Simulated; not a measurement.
# The complex V_Cl-Be_Ac in AcCl3 (P6_3/m) at charge 0, part 2 of 2

Wanted: the geometry of V_Cl-Be_Ac at charge 0 in AcCl3 (P6_3/m), and the states that it brings. We take a cell of 48 host atoms with 1 site emptied and Be put on another atom's site.

Plane-wave PAW DFT, PBEsol; relaxation and single points of a defect supercell.

So far: Set-up; Geometry, PBEsol.

### Step 2. Geometry, PBEsol (continued)

Level of this step: plane-wave PAW DFT, PBEsol; relaxation of all atoms of a defect supercell.

Relaxation path (22 of 23):

```
step  energy less that of the first step (eV)  largest force component (eV/Å)
   1                                   0.0000                          1.3048
   2                                  -0.9569                          0.6433
   3                                  -1.3010                          0.7640
   4                                  -1.5639                          0.9342
   5                                  -1.8043                          0.7445
   6                                  -1.9799                          0.4366
   7                                  -2.1021                          0.2088
   8                                  -2.1715                          0.3287
   9                                  -2.2488                          0.2247
  10                                  -2.3134                          0.2206
  11                                  -2.3480                          0.2033
  13                                  -2.4616                          0.1990
  14                                  -2.4295                          0.7744
  15                                  -2.5238                          0.1044
  16                                  -2.5434                          0.0956
  17                                  -2.5506                          0.0755
  18                                  -2.5520                          0.0647
  19                                  -2.5559                          0.0203
  20                                  -2.5574                          0.0231
  21                                  -2.5588                          0.0247
  22                                  -2.5593                          0.0119
  23                                  -2.5593                          0.0119
```

Relaxation step 14 was tried and not accepted.

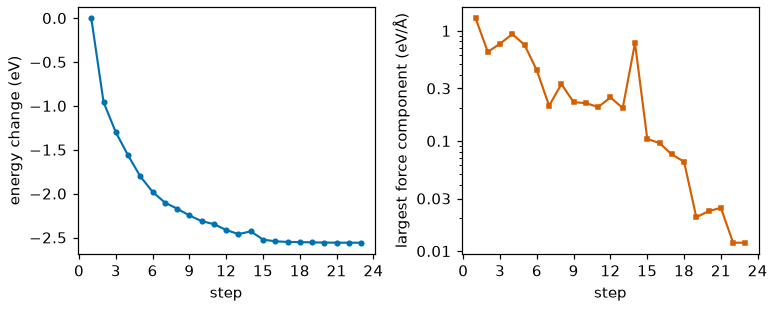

Energy and largest force along the relaxation.

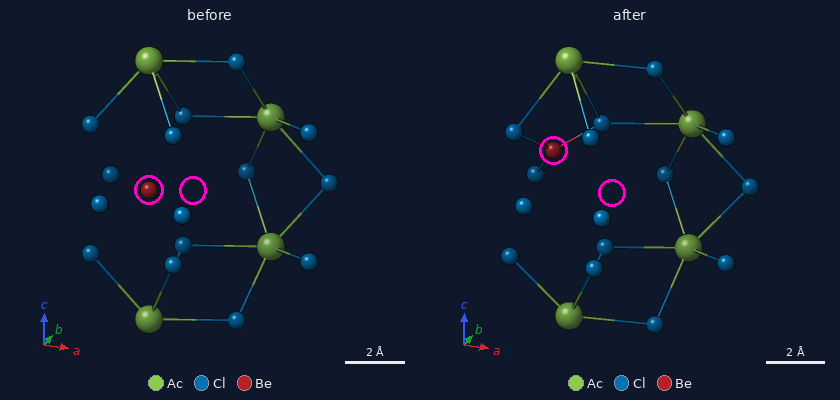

Before and after: the atoms that start within 5 Å of the centre. Be29, which moves most, is ringed if it is among them. A ring with no atom in it marks the empty centre. Bonds to atoms that aren't drawn are left out.

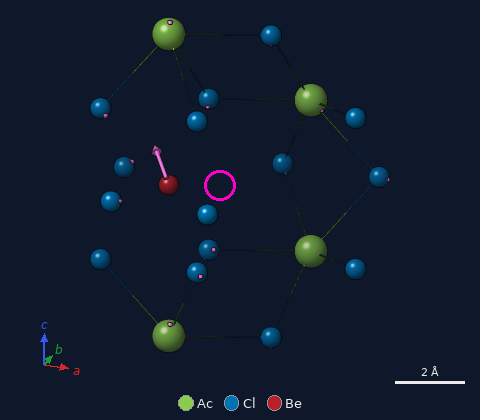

Displacements in the relaxation from the typed sites near the centre, scaled, the mean shift taken out; the longest in the cell stands for 1.90 Å. A ring marks the centre wherever it is empty. Bonds to atoms that aren't drawn are left out.

The atoms that moved most (Å, from the sites as typed, ahead of the random displacement, the mean shift of all atoms taken out):

```
atom      dx      dy      dz  length
Be29  -1.455  -0.063   1.215   1.897
Cl40  -0.047   0.131  -0.184   0.231
Cl34  -0.036   0.180   0.095   0.207
 Ac5   0.095  -0.013   0.164   0.190
 Cl8   0.177   0.007  -0.043   0.182
Cl20   0.176   0.035   0.028   0.182
Ac25  -0.146  -0.098   0.006   0.176
Cl44   0.106  -0.052  -0.118   0.167
```

The largest force component ends at 0.0119 eV/Å, within the tolerance of 0.02 eV/Å. The energy fell by 2.56 eV, counted from the randomly displaced start.

The atoms nearest to the centre after the run:

```
atom  distance (Å)
Cl44         2.707
Cl20         2.746
Be29         2.791
Cl32         2.978
 Cl8         3.021
 Ac3         3.766
Ac27         3.810
Cl38         3.823
```

### Step 3. Single point on the relaxed structure

This run also reports how far each state near the gap is spread, and the spin density at the nuclei.

File q0_M2.point/input.yaml:

```yaml
crystal:
  checkpoint: "../q0_M2.relax_smeared.run"
  host: checkpoint
basis:
  ecutwfc: 420
  xc_grid: 2
hamiltonian:
  xc: pbesol
kpoints:
  mp_grid: { grid: [1, 1, 1], shift: [0.25, 0.25, 0.25] }
magnetization:
  spin_polarized: true
  initial_magnetization: 2
  spin_locking: { lock_magnetization: hard }
scf:
  occupations: { method: fermi_dirac, width: 0.01 }
  max_iter: 60
output:
  forces: true
  eigenvalues: true
  charged_corrections:
    epsilon: [3.43, 3.43, 3.72]
    static_epsilon: [7.27, 7.27, 9.66]
    defect_position: [0.46384, 0.412617, 0.625]
  eigenstates: { localisation: true }
  populations: true
  efg: {}
  band_densities: [{ bands: [v1, v1] }, { bands: [c1, c1] }]
  write_density: true
  write_potential: true
  volumetric_format: npy
checkpoint:
  read: "../q0_M2.relax_smeared.run"
  write: "../q0_M2.point.run"
  compress: false
  write_wavefunctions: false
  write_every: 100000
```

On the command line:

```
dft run input.yaml --threads 4 --pin off --max-ram 7536MiB --backend cpu --events-out ev --progress --plain --runs-dir out
```

Numbers of over 12 decimals in the logs are rounded to 6 here.

Log:

```text
[...]
crystal.checkpoint: the structure is that of <dir>, a `relax` run, at its step 23: its result, under pbesol at a charge of 0 e; 47 atoms read, 0 with a starting moment; crystal.structure_sha256 for this input is
Ac: projections on atomic orbitals take those of the free atom [Xe 4f14] 5d10 5f0 6s2 6p6 6d1 7s2, of charge +0.00 (hamiltonian.pseudopotentials.projection_atoms); [...]
Ac: output.efg is read without spin–orbit coupling, which moves field gradients at and beside such atoms by some per cent and up to a factor of two; PAW files take it under magnetization.noncollinear and magnetization.spin_orbit
[...]
Crystal: 47 atoms, lattice volume = 1350.985 Å³
Basis set: ecut = 420 eV, 26359 PW (Γ), exchange–correlation on 200×200×144 points (8 copies of the dense FFT grid, shifted against one another)
Bands: 288, of which v1, the nominal top of the filled ones, is band 239 counted from 1 (238 counted from 0)
Symmetry: 1 space group operations
[...]
k-points: 1
[...]
Starting moments: Σ|m| = 2 μB on 47 of 47 sites; this step starts from the density that it was given
[...]
SCF iter   1: F=—  HF=-211768.569736 eV  |F-HF|=—  |Δ(HF+E_count)|=         —  Δρ=6.95e-8 (↑1.82e-8 ↓6.95e-8)  dr2=1.66e-10  dr2_m=1.29e-11  M=2.000 μB ∫|m|=2.079 μB  β_m=0.30  ethr=1.00e-12  ⟨swp⟩=6.5  Hψ=1484  notcnv=0
[...]
spin=Collinear: Resta preconditioning applied to the charge; magnetization (m = ρ↑ − ρ↓) channel mixes plain (no charge-response kernel on spin).
SCF iter   2: F=-211768.569736 eV  HF=-211768.569736 eV  |F-HF|=8.73e-11  |Δ(HF+E_count)|=  2.62e-10  Δρ=1.21e-7 (↑1.36e-8 ↓1.21e-7)  dr2=5.21e-10  dr2_m=4.35e-11  M=2.000 μB ∫|m|=2.079 μB  ethr=1.00e-12  ⟨swp⟩=6.0  Hψ=2127  notcnv=0
SCF 1 converged in 2 iterations: F = -211768.569736 eV  dr2 = 5.21e-10
[...]
SCF converged after 2 iterations
Magnetization: 2.0000 μB (240.0000 up, 238.0000 down)
Absolute magnetization: 2.0775 μB (∫|ρ↑−ρ↓|, with the PAW one-centre terms)
[...]
Per-site moments (μB) at R_I (Å): [(0.000722881, 1.182907), (-0.0012222, 1.204863), (0.076251, 1.195031), [... 44 left out ...]
Free energy (F): -211768.569736 eV
[...]
Internal energy: -211768.568216 eV  (E = F + TS)
E sigma→0 (E₀):  -211768.568976 eV
Entropy (-TS):   -0.001519 eV (-0.032 meV/atom)
Fermi energy:    6.566158 (↑ 8.961449, ↓ 4.358536) eV
[...]
--- Forces (eV/Å), atoms counted from 1 ---
  atom   1  Ac     0.00071367     0.00052669    -0.00523483
  atom   2  Ac    -0.00470958    -0.00078180    -0.00369681
  atom   3  Ac    -0.00003932    -0.00673079     0.00344837
  [... 4 atoms left out ...]
  atom   8  Cl    -0.00176543     0.00215474    -0.00360089
  [... 11 atoms left out ...]
  atom  20  Cl     0.00719406     0.00368832    -0.00222421
  [... 6 atoms left out ...]
  atom  27  Ac     0.00094177     0.00525947     0.00330115
  [... 1 atom left out ...]
  atom  29  Be     0.00335008     0.01046568     0.01191258
  [... 2 atoms left out ...]
  atom  32  Cl     0.00745231     0.00110337    -0.00700033
  [... 1 atom left out ...]
  atom  34  Cl    -0.00609643    -0.00387411    -0.00179736
  [... 2 atoms left out ...]
  atom  37  Cl     0.00008117     0.00056227     0.00930843
  atom  38  Cl    -0.00096375    -0.00232995    -0.00002892
  [... 5 atoms left out ...]
  atom  44  Cl     0.00339321    -0.01013183    -0.00883094
  [... 3 atoms left out ...]
  max |Σ_I F_I| component: 1.74e-5 eV/Å
--- PAW observables at the nuclei: V_zz in 10²¹ V/m², potentials from the cell's mean, atoms counted from 1 ---
  [... 4 lines on atoms farther from the defect left out ...]
  atom   3  Ac V_zz =    +9.930379   η = 0.6177   by run symmetry: allowed
            electrostatic potential = -20228.224777 V   contact ρ = 37197380.392986 e/Å³   contact ρ_s (e/Å³): all electrons +8.640287, valence +8.723367
  [... 8 lines on atoms farther from the defect left out ...]
  atom   8  Cl V_zz =    +4.890816   η = 0.8983   by run symmetry: allowed
[...]
atom  20  Cl V_zz =    +3.478077   η = 0.3294   by run symmetry: allowed
[...]
atom  27  Ac V_zz =   +14.670515   η = 0.7739   by run symmetry: allowed
[...]
atom  29  Be V_zz =    +0.960084   η = 0.1250   by run symmetry: allowed
[...]
atom  32  Cl V_zz =    +9.963093   η = 0.3715   by run symmetry: allowed
[...]
atom  34  Cl V_zz =    +9.300869   η = 0.5970   by run symmetry: allowed
[...]
atom  37  Cl V_zz =   +11.970220   η = 0.1890   by run symmetry: allowed
[...]
atom  38  Cl V_zz =    -3.168872   η = 0.6271   by run symmetry: allowed
[...]
atom  44  Cl V_zz =   +10.496638   η = 0.5412   by run symmetry: allowed
[...]
--- Band table (eV) ---
[...]
--- Löwdin populations: 47 sites ---
  site symbol       q [e]    m [muB]
     0     Ac     20.5869     0.0024
     1     Ac     20.6235    -0.0061
     2     Ac     20.6527     0.3956
  [... 4 atoms left out ...]
     7     Cl      7.0867     0.1776
  [... 11 atoms left out ...]
    19     Cl      7.1569     0.0599
  [... 6 atoms left out ...]
    26     Ac     20.6783     0.4363
  [... 1 atom left out ...]
    28     Be      0.4816     0.0002
  [... 2 atoms left out ...]
    31     Cl      7.1260     0.2348
  [... 1 atom left out ...]
    33     Cl      7.3393     0.0009
  [... 2 atoms left out ...]
    36     Cl      7.0563     0.3037
    37     Cl      7.0772     0.0047
  [... 5 atoms left out ...]
    43     Cl      7.3509    -0.0003
  [... 3 atoms left out ...]
  spilling = 0.002357 (of n_electrons = 478.000000)
--- Band densities, each state counted as filled ---
  window                                       electrons  max residual (eV)  cut levels
  bands: [v1, v1]                    1.000000 + 1.000000             1.1e-7           0
  bands: [c1, c1]                    1.000000 + 1.000000             3.9e-6           0
```

It took 40 s on 4 threads of Arm Neoverse V2, shared host; peak memory 4.8 GiB.

From eigenstates.tsv, first k-point; energies on the run's zero. The participation number counts the atoms that a state is spread over, of 47; bands count from 0.

```
spin  band  energy (eV)  occupation  participation  largest share on  share
down   232        4.103        1.00           17.1              Cl13   0.14
down   233        4.132        1.00           27.1              Cl16   0.08
down   234        4.168        1.00           13.3              Cl20   0.17
down   235        4.220        1.00            7.5              Cl16   0.33
down   236        4.292        1.00            7.7              Cl16   0.27
down   237        4.315        0.99            6.9              Cl20   0.30
down   238        4.401        0.01            5.8              Cl37   0.29
down   239        9.200        0.00            7.2              Be29   0.32
down   240        9.515        0.00           24.3              Ac25   0.10
down   241        9.614        0.00           21.1              Ac27   0.12
down   242        9.699        0.00           27.2               Ac4   0.09
  up   234        4.097        1.00           26.2              Cl41   0.08
  up   235        4.132        1.00           22.6              Cl23   0.09
  up   236        4.196        1.00           13.2              Cl20   0.17
  up   237        4.202        1.00           10.0              Cl16   0.23
  up   238        4.274        1.00            4.7              Cl16   0.36
  up   239        8.731        1.00            5.7              Ac27   0.30
  up   240        9.192        0.00            7.3              Be29   0.32
  up   241        9.525        0.00           22.4              Ac25   0.13
  up   242        9.660        0.00           27.4               Ac4   0.08
  up   243        9.758        0.00           27.1               Ac4   0.09
  up   244        9.793        0.00           30.1               Ac6   0.07
```

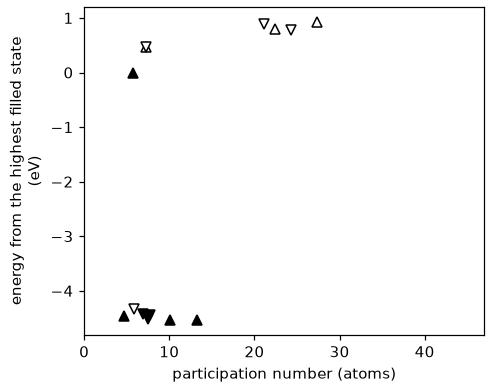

States next to the filling edge at the first k-point: energy against spread. Filled marks are occupied, open marks empty; triangles up and down are the spins.

Under PBEsol at one point at (¼, ¼, ¼), the highest filled state is spin up, spread over 6 of 47 atoms, and the lowest empty one, 4.33 eV below it, is spin down, spread over 6 of 47 atoms.

Valence electrons by atom (Löwdin), nearest atoms first, with the excess over far atoms of the same element, which can also hold differences between inequivalent host sites (the log counts sites from 0):

```
atom  distance from the centre (Å)  electrons  excess
Cl44                          2.71      7.351   0.245
Cl20                          2.75      7.157   0.051
Be29                          2.79      0.482       -
Cl32                          2.98      7.126   0.020
 Cl8                          3.02      7.087  -0.020
 Ac3                          3.77     20.653   0.037
Ac27                          3.81     20.678   0.063
Cl38                          3.82      7.077  -0.029
```

The largest moments in the atoms' spheres: Cl37 0.27, Cl32 0.21, Cl8 0.16, Ac27 0.09, Ac3 0.08, Cl20 0.06 μB.

Isotropic hyperfine couplings from the contact spin densities (Fermi contact term with core polarisation, no dipolar part), the largest:

```
atom  isotope  distance from the centre (Å)  contact spin density (e/Å³)  A (MHz)
 Ac3    227Ac                          3.77                         8.64    374.0
Ac27    227Ac                          3.81                         7.95    344.1
Ac30    227Ac                          6.78                         1.67     72.3
 Ac4    227Ac                          7.57                         1.52     65.8
 Ac2    227Ac                          5.33                       -0.272    -11.8
Ac26    227Ac                          5.33                       -0.252    -10.9
 Ac5    227Ac                          4.58                       -0.218     -9.4
Cl37     35Cl                          3.89                        0.177      5.8
Cl12     35Cl                          6.60                        0.174      5.6
Cl14     35Cl                          5.80                        0.172      5.6
```

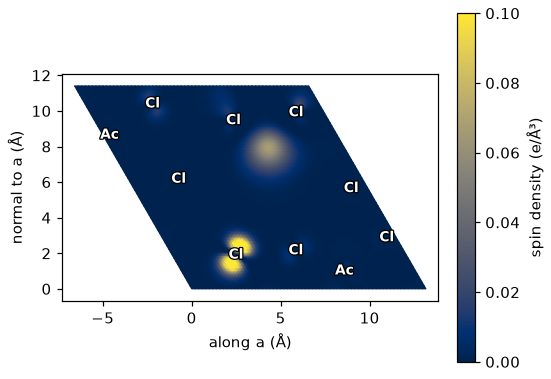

Spin density in the ab plane at fractional z = 0.625, through the centre, with atoms of Ac and Cl within 0.45 Å of it.

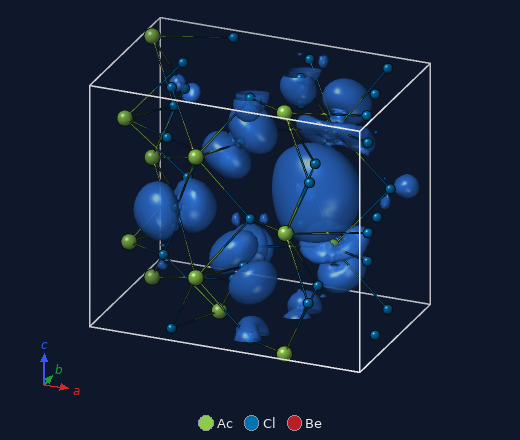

Surface of spin density = 0.0071 e/Å³, which holds about 70 % of the integral of its size. Bonds to atoms that aren't drawn are left out.

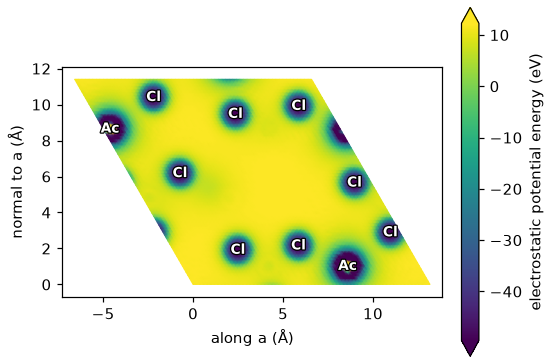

Electrostatic potential energy in the ab plane at fractional z = 0.625, through the centre, with atoms of Ac and Cl within 0.45 Å of it. With pseudopotentials it is smooth inside the atoms' cores, unlike the true potential.

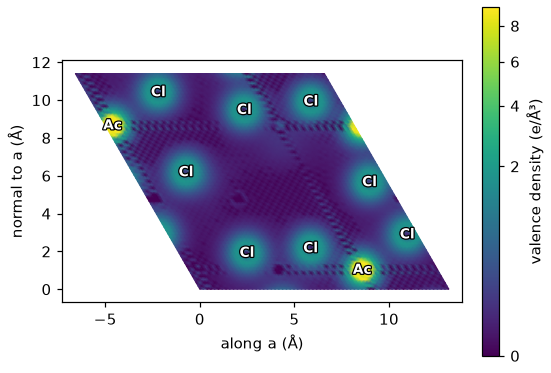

Valence density in the ab plane at fractional z = 0.625, through the centre, with atoms of Ac and Cl within 0.45 Å of it. It is the smooth field of the valence electrons, not physical close to the nuclei. The colour scale is stretched toward low values.

From the caveats of place-levels on the PBEsol run of this state at one point at (¼, ¼, ¼), each cut to its opening words:

- charge 0 (2 μB): its alignment with the host at atomic sites is doubtful: a part of the defect, Be at [0.2637, 0.3925, 0.7599], stands 2.79 Å off the defect's place or the [...]
- charge 0 (2 μB): its moments are held at its close (magnetization.spin_locking), by a field of 2.186 eV a Bohr magneton, and its energy and levels are of the state that this [...]
- charge 0 (2 μB): flagged: stability check not made

### Step 4. Summary of results

| Quantity | Value |
| --- | --- |
| charge | 0 |
| total moment | 2.00 μB, locked in the input |
| energy over the lowest state of this charge, uncorrected | 4.36 eV |
| energy gained in the first finished relaxation of this state as set up | 2.56 eV, from the randomly displaced start |
| largest displacement from the ideal sites | 1.90 Å |
| atoms nearest to the centre | Cl 2.71, Cl 2.75, Be 2.79, Cl 2.98, Cl 3.02, Ac 3.77, Ac 3.81, Cl 3.82 Å |
| highest filled state at the first k-point | spin up, spread over 6 of 47 atoms |
| lowest empty state at the first k-point | 4.33 eV below it, spin down, spread over 6 of 47 atoms |
| largest contact hyperfine coupling | 374 MHz (227Ac, Ac3) |

**Reading.** At charge 0 the cell relaxes by 2.56 eV from its start (a figure that depends in part on that start) in its first finished relaxation; after the last one (PBEsol) atoms stand up to 1.90 Å from the ideal sites; at the first k-point the highest filled state is spread over 6 of 47 atoms and the lowest empty one lies 4.33 eV below it. place-levels (PBEsol) holds charge 0 at 0 μB (lowest) and 2 μB (4.36 eV over the lowest), and puts (+1/0) at 0.10 eV and (0/−1) at 4.81 eV above the valence top, with a gap of 4.94 eV. Another run of this charge, with another spin or start, lies 4.36 eV lower under PBEsol at one point at (¼, ¼, ¼), so this is not the ground state. The energy fell by 2.559 eV from the randomly displaced start; against the sites as typed, Be29 ends farthest off, by 1.90 Å, once the mean shift is taken out. Fixed occupations did not converge here, and a width of 0.01 eV did. Limits: one k-point off the zone centre stands for the whole zone; the images are only 9.0 Å apart; PBEsol makes the gap too small and tends to spread out bound carriers; spin–orbit coupling, which can matter with heavy atoms, is left out.

[Logs are printed without paths, hosts, clocks, repeated set-up lines and the standing remarks that a program may print on its own settings, such as how far it seeks lower states.]

[Hosts, paths, dates, database ids (printed as entryN), source tags and the programs' standing remarks are cut or masked in the printed files.]

[A defect's name tells the site on which it was built; relaxed atoms can leave that site.]

[For some hosts the program warned that the k-mesh of the response run may be too coarse for force constants and the static dielectric constant; such warnings are not shown here.]
